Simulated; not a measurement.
# Na_Zn (+1) in a 54-atom cell of ZnS (F-43m), part 2 of 2

Wanted: the geometry of Na_Zn at charge +1 in ZnS (F-43m), and the states that it brings. We take a cell of 54 host atoms with 1 Zn taken out and 1 Na put in.

Plane-wave PAW DFT, r2SCAN; relaxation and single points of a defect supercell at fixed charge in a uniform background.

So far: Set-up; Geometry, r2SCAN.

### 3. Single point

Level of this step: plane-wave PAW DFT, r2SCAN; single point of a charged defect supercell on the structure relaxed with r2SCAN; PAW set soft_1.

The relaxed structure is kept and the sampling changed to a 2×2×2 shifted mesh. This run also reports how far each state near the gap is spread.

The sampling is now a 2×2×2 shifted mesh.

Input file qp1.point/input.yaml:

```yaml
crystal:
  checkpoint: "../qp1.relax_smeared.run"
  host: checkpoint
total_charge: 1
basis:
  ecutwfc: 500
  xc_grid: 2
hamiltonian:
  xc: r2scan
  pseudopotentials: { kind: paw, paw: { folder: soft_1 } }
kpoints:
  mp_grid: { grid: [2, 2, 2], shift: [0.5, 0.5, 0.5] }
scf:
  occupations: { method: fermi_dirac, width: 0.01 }
  max_iter: 60
output:
  forces: true
  eigenvalues: true
  charged_corrections:
    epsilon: 6.09
    static_epsilon: 9.21
    defect_position: [0.666667, 0.333333, 0.666667]
  eigenstates: { localisation: true }
  populations: true
  band_densities: [{ bands: [v1, v1] }, { bands: [c1, c1] }]
  write_density: true
  write_potential: true
  volumetric_format: npy
  elf: true
checkpoint:
  read: "../qp1.relax_smeared.run"
  write: "../qp1.point.run"
  compress: false
  write_wavefunctions: false
  write_every: 100000
```

Run with:

```sh
$ dft run input.yaml --threads 4 --pin off --max-ram 15073MiB --backend cpu --events-out ev --progress --plain --runs-dir out
```

Numbers of over 12 decimals in the logs are rounded to 6 here.

The program printed:

```text
[...]
crystal.checkpoint: the structure is that of <dir>, a `relax` run, at its step 5: its result, under r2scan at a charge of 1 e; 54 atoms read, 0 with a starting moment; crystal.structure_sha256 for this input is
[...]
Crystal: 54 atoms, lattice volume = 1057.178 Å³
Basis set: ecut = 500 eV, 26813 PW (Γ), exchange–correlation on 180×180×180 points (8 copies of the dense FFT grid, shifted against one another)
Bands: 295, of which v1, the nominal top of the filled ones, is band 241 counted from 1 (240 counted from 0)
Symmetry: 1 space group operations
[...]
k-points: 4 of 8 (time reversal used)
[...]
SCF iter  18: F=-112469.964483 eV  HF=-112469.964483 eV  |F-HF|=3.73e-8  |Δ(HF+E_count)|=   1.65e-8  Δρ=1.25e-6  dr2=4.38e-8  dr2_τ=2.18e-10  ethr=2.07e-11  ⟨swp⟩=17.2  Hψ=10022  notcnv=0
SCF 1 converged in 18 iterations: F = -112469.964483 eV  dr2 = 4.38e-8
[...]
SCF converged after 18 iterations
Free energy (F): -112469.964483 eV
[...]
Internal energy: -112469.951333 eV  (E = F + TS)
E sigma→0 (E₀):  -112469.957908 eV
Entropy (-TS):   -0.013149 eV (-0.244 meV/atom)
Fermi energy:    5.318453 eV
[...]
--- Forces (eV/Å), atoms counted from 1 ---
  atom   1  Zn     0.02310849     0.01478857     0.02348084
  atom   2  S     -0.02032821     0.01805731    -0.02802629
  [... 19 atoms left out ...]
  atom  22  S      0.03544944     0.03954903     0.02832553
  [... 1 atom left out ...]
  atom  24  S     -0.02277984    -0.02567687    -0.01112540
  atom  25  Zn     0.01790967    -0.03385657     0.03586456
  [... 2 atoms left out ...]
  atom  28  S     -0.02569371    -0.00620094    -0.03016444
  atom  29  Zn     0.05473222     0.01472188     0.01592271
  [... 10 atoms left out ...]
  atom  40  S     -0.00500690    -0.02552675    -0.02889638
  atom  41  Zn     0.01358383     0.05546080     0.01627987
  [... 1 atom left out ...]
  atom  43  Zn     0.02115897     0.01928521     0.06668480
  [... 1 atom left out ...]
  atom  45  Zn     0.01143064     0.01310988     0.06481170
  [... 1 atom left out ...]
  atom  47  Na    -0.00232626    -0.00064366     0.00160734
  [... 7 atoms left out ...]
  max |Σ_I F_I| component: 4.00e-3 eV/Å
--- Charged-cell corrections in eV (Makov–Payne, q = +1.000 e, ε = 6.090 of the electrons, 9.210 with the ions) ---
[...]
E_corr1          = +0.335193  (monopole, q²α_M/2εL)
  F Makov-Payne    = n/a  (the rows are of the electrons' constant alone; dft place-levels tells what screens the charge)
[...]
--- Band table (eV) ---
[...]
[... further k-points left out ...]
--- Löwdin populations: 54 sites ---
  site symbol       q [e]
     0     Zn     10.6704
     1      S      7.0654
  [... 19 atoms left out ...]
    21      S      7.0981
  [... 1 atom left out ...]
    23      S      7.0623
    24     Zn     10.6605
  [... 2 atoms left out ...]
    27      S      7.0619
    28     Zn     10.6623
  [... 10 atoms left out ...]
    39      S      7.0617
    40     Zn     10.6623
  [... 1 atom left out ...]
    42     Zn     10.6613
  [... 1 atom left out ...]
    44     Zn     10.6622
  [... 1 atom left out ...]
    46     Na      8.3955
  [... 7 atoms left out ...]
  spilling = 0.010183 (of n_electrons = 482.000000)
--- Band densities, each state counted as filled ---
  window                                       electrons  max residual (eV)  cut levels
  bands: [v1, v1]                               2.000000             5.4e-5           1
  bands: [c1, c1]                               2.000000             5.4e-5           1
```

The job ended after 4.6 min (4 threads of Arm Neoverse V1, shared host; peak memory 7.1 GiB; 17 min of CPU time).

Under r2SCAN at a 2×2×2 shifted mesh the largest force component on this structure is 0.07 eV/Å.

States next to the filling edge at the first k-point, on the run's own zero (eigenstates.tsv). The participation number counts the atoms that a state is spread over, of 54; bands count from 0.

```
spin  band  energy (eV)  occupation  participation  largest share on  share
both   234        4.816        2.00           33.0               S24   0.05
both   235        4.901        2.00           29.6               S46   0.07
both   236        4.902        2.00           29.6               S22   0.06
both   237        5.104        2.00           23.1               S24   0.14
both   238        5.105        2.00           23.1               S40   0.13
both   239        5.134        2.00            8.4               S22   0.31
both   240        5.459        0.00           32.4               S24   0.09
both   241        5.460        0.00           32.3               S40   0.08
both   242        8.699        0.00           51.1               Zn1   0.03
both   243        9.415        0.00           46.1              Zn19   0.03
both   244        9.584        0.00           39.3              Zn21   0.07
```

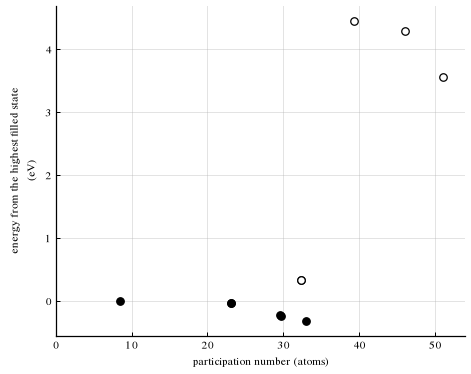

States next to the filling edge at the first k-point: energy against spread. Filled marks are occupied, open marks empty.

Löwdin populations of the atoms near the centre, and their excess over far atoms of the same element, which can also hold differences between inequivalent host sites (the log counts sites from 0):

```
atom  distance from the centre (Å)  electrons  excess
Na47                          0.05      8.396       -
 S22                          2.50      7.098   0.010
 S24                          2.57      7.062  -0.026
 S28                          2.58      7.062  -0.026
 S40                          2.59      7.062  -0.026
Zn29                          3.81     10.662  -0.007
Zn41                          3.82     10.662  -0.007
Zn45                          3.82     10.662  -0.007
```

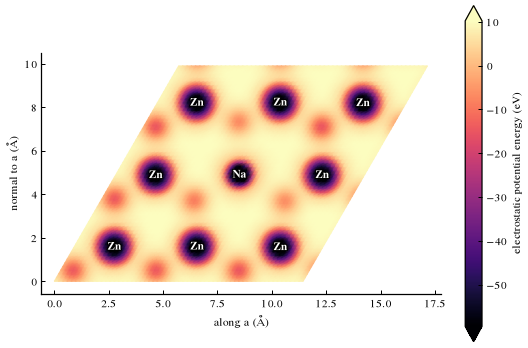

Electrostatic potential energy in the ac plane at fractional y = 0.333, through the centre, with atoms of Zn and Na within 0.45 Å of it. With pseudopotentials it is smooth inside the atoms' cores, unlike the true potential.

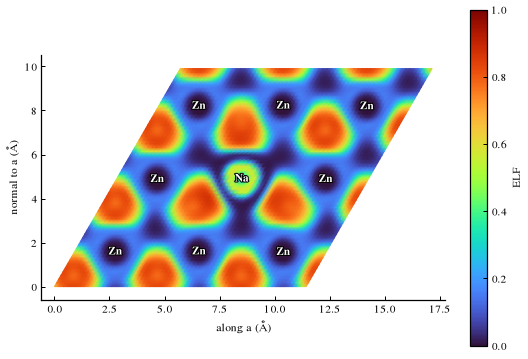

ELF in the ac plane at fractional y = 0.333, through the centre, with atoms of Zn and Na within 0.45 Å of it. It is the smooth field of the valence electrons, not physical close to the nuclei.

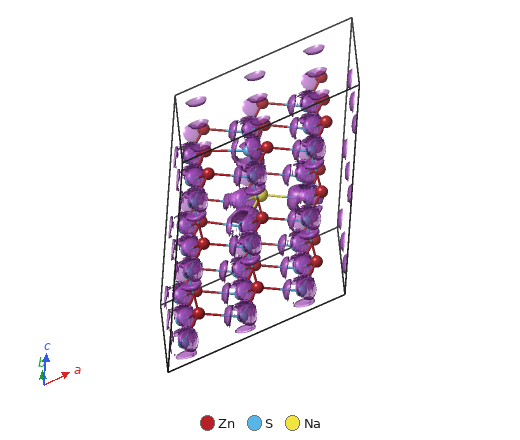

Surface of ELF = 0.84.

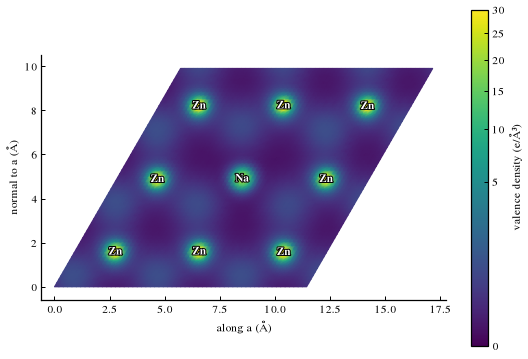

Valence density in the ac plane at fractional y = 0.333, through the centre, with atoms of Zn and Na within 0.45 Å of it. It is the smooth field of the valence electrons, not physical close to the nuclei. The colour scale is stretched toward low values.

From the caveats of place-levels on the r2SCAN run of this state at a 2×2×2 shifted mesh, each cut to its opening words:

- charge +1: how wide its charge is, is not read beside other atoms or cores, and a band state would take no correction
- charge +1: a band-filling correction moves a carrier to the host's band edge, which changes its energy by -0.148 eV

### 4. What came out

```yaml
charge: +1
total_moment: none, the run has no spin polarisation
energy_gained_in_the_first_finished_relaxation_of_this_state_as_set_up: 1.51 eV, from the randomly displaced start
largest_displacement_from_the_ideal_sites: 0.25 Å
neighbours_of_na47: S 2.55, S 2.56, S 2.56, S 2.56, Zn 3.79, Zn 3.79, Zn 3.79, Zn 3.83, Zn 3.83, Zn 3.83, Zn 3.84, Zn 3.84, Zn 3.84 Å
move_of_na47_off_its_site: 0.05 Å
states_at_the_filling_edge: filled in part
```

**Reading.** At charge +1 the cell relaxes by 1.51 eV from its start (a figure that depends in part on that start) in its first finished relaxation; after the last one (r2SCAN) atoms stand up to 0.25 Å from the ideal sites. place-levels (r2SCAN) holds charge +1 at 0 μB (lowest) and 2 μB (0.07 eV over the lowest), and puts (+1/0) at 0.00 eV (with band filling) above the valence top, with a gap of 2.70 eV. The energy fell by 1.506 eV from the randomly displaced start; against the sites as typed, S40 ends farthest off, by 0.25 Å, once the mean shift is taken out. Against a neutral run at the same places, place-levels reads the difference in charge as wide (3.03 Å where it is widest against the cell, wide from 1.62 Å); the carrier so read can be that of either run. Under r2SCAN at a 2×2×2 shifted mesh, some levels at the filling edge are filled in part, under a smearing of 0.01 eV. Under r2SCAN at a 2×2×2 shifted mesh, the place-levels run that reads this state adds a band-filling term of -0.15 eV, which it does where it finds carriers beyond a band edge of the host. Fixed occupations did not converge here, and a width of 0.01 eV did. Limits: r2SCAN makes the gap too small and tends to spread out bound carriers.

[Logs are printed without paths, hosts, clocks, repeated set-up lines and the standing remarks that a program may print on its own settings, such as how far it seeks lower states.]

[Hosts, paths, dates, database ids (printed as entryN), source tags and the programs' standing remarks are cut or masked in the printed files.]

[A defect's name tells the site on which it was built; relaxed atoms can leave that site.]

[For some hosts the program warned that the k-mesh of the response run may be too coarse for force constants and the static dielectric constant; such warnings are not shown here.]
